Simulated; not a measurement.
## CH4FNSi: single-point calculation

The run: single-point calculation of CH4FNSi, SMILES C#N.[SiH3]F. Method and program: RKS PBE0-D4/def2-TZVPPD.

The geometry is a complex of two molecules. The geometry comes from this level: PBE0-D4/def2-TZVP.

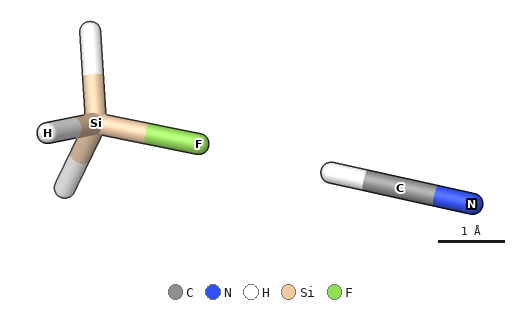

**Figure 1.** The input geometry (stick view, seen at a tilt). Bond lengths as drawn: C–H 1.07 Å, C–N 1.15 Å, F–Si 1.61 Å and H–Si 1.48 Å.

### Input
```yaml
crystal:
  periodic: [false, false, false]
  atoms:
    - {symbol: C, position_ang: [-0.194521, 0.228897, -2.924911]}
    - {symbol: N, position_ang: [-0.259689, 0.309263, -4.066223]}
    - {symbol: H, position_ang: [-0.133491, 0.153600, -1.857135]}
    - {symbol: Si, position_ang: [0.121680, -0.142981, 1.822912]}
    - {symbol: F, position_ang: [-0.003123, -0.002514, 0.222428]}
    - {symbol: H, position_ang: [0.227013, 1.221710, 2.385273]}
    - {symbol: H, position_ang: [1.337257, -0.936806, 2.109334]}
    - {symbol: H, position_ang: [-1.095227, -0.830968, 2.308223]}
basis:
  gaussian: {orbitals: "def2-TZVPPD.json"}
hamiltonian: {xc: pbe0, dispersion: d4}
output: {orbitals: {seedname: orbitals}}
```

Hardware: 4 threads of Arm Neoverse V1, 23 GiB of memory available, shared host.

Launch command:
```bash
dft run in.yaml --threads 4 --pin off --events-out ev --progress --plain --max-ram 9574MiB
```

### Log
```
Functional definition: PBE0
  name "PBE0"
  cite "Adamo & Barone, J. Chem. Phys. 110, 6158 (1999) doi:10.1063/1.478522"
  cite "Perdew, Burke & Ernzerhof, Phys. Rev. Lett. 77, 3865 (1996) doi:10.1103/PhysRevLett.77.3865"
  parent pbe
  parameter a = 0.25
  parameter kappa = 0.804
  parameter beta = 0.06672455060314922
  exchange = (1 - a)*pbe_x(kappa = kappa, mu = beta*pi^2/3) + a*exact_x
  correlation = pbe_c(beta = beta)
1108 factors; their error is unknown
mean field evaluation 1: about -13176.0640 eV, gradient 4.9e1 eV
mean field evaluation 2: about -13169.8416 eV, gradient 7.4e1 eV
mean field evaluation 4: about -13180.3235 eV, gradient 4.9e0 eV
mean field evaluation 8: about -13180.3579 eV, gradient 1.9e-1 eV
mean field evaluation 16: about -13180.3877 eV, gradient 4.4e-5 eV
mean field -13180.38774541 eV, -484.3703156560 hartree, gradient 4.4e-5 eV, S^2 0.000000; 0 other end points of the search recorded, 0 dependent functions left out
reference -13180.38778481 eV, -484.3703171041 hartree; 20, 20 occupied and 210, 210 virtual orbitals, 1108 factors
Total energy: -13180.45771812 eV, -484.3728871057 hartree
```

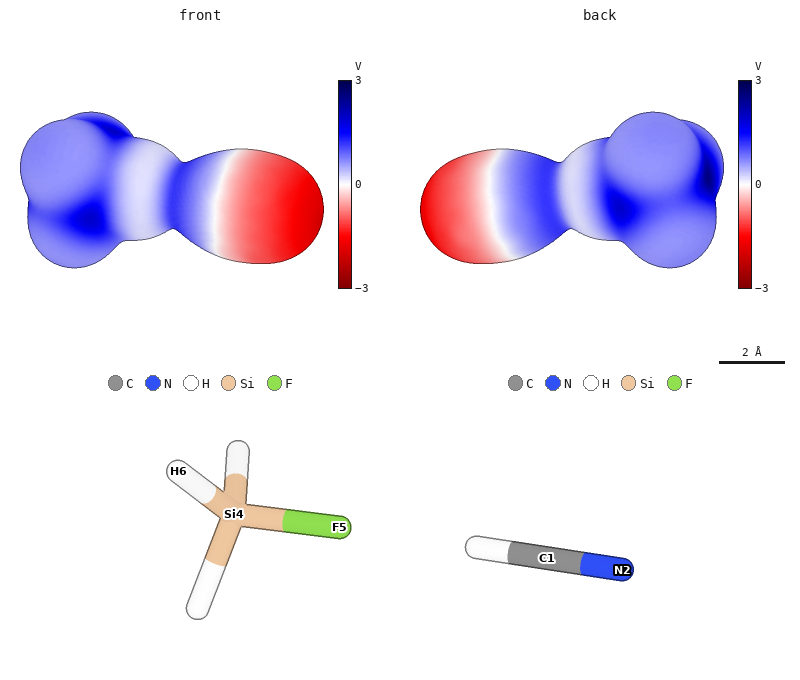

**Figure 2.** The molecular electrostatic potential painted on the density surface at 0.002 e/bohr³, seen at a tilt and from behind; red is negative and blue positive. The bare structure is drawn below in the same view.

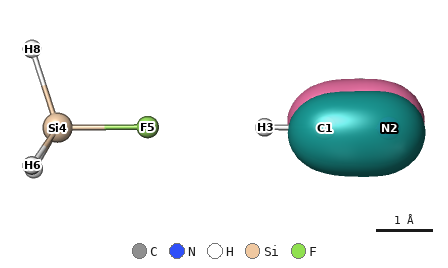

**Figure 3.** The HOMO at ±0.2 Å⁻³ᐟ² (teal and pink are the two phases), seen from the side. Its energy is −10.06 eV.

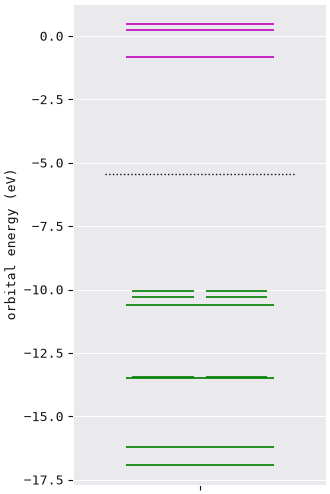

**Figure 4.** Orbital energies near the frontier; the dotted line parts filled from empty levels, and levels within 0.02 eV of each other stand side by side. Highest filled −10.06 eV, lowest empty −0.83 eV, 9.23 eV apart.

### Summary

```csv
quantity,value
outcome,converged
total energy,−13180.4577 eV
mean-field energy,−13180.3878 eV
dispersion energy,−0.0699 eV
SCF solution under orbital rotations,stable
HOMO,−10.06 eV
LUMO,−0.83 eV
wall time,1.9 s (CPU time 7 s)
peak memory,0.43 GiB
```
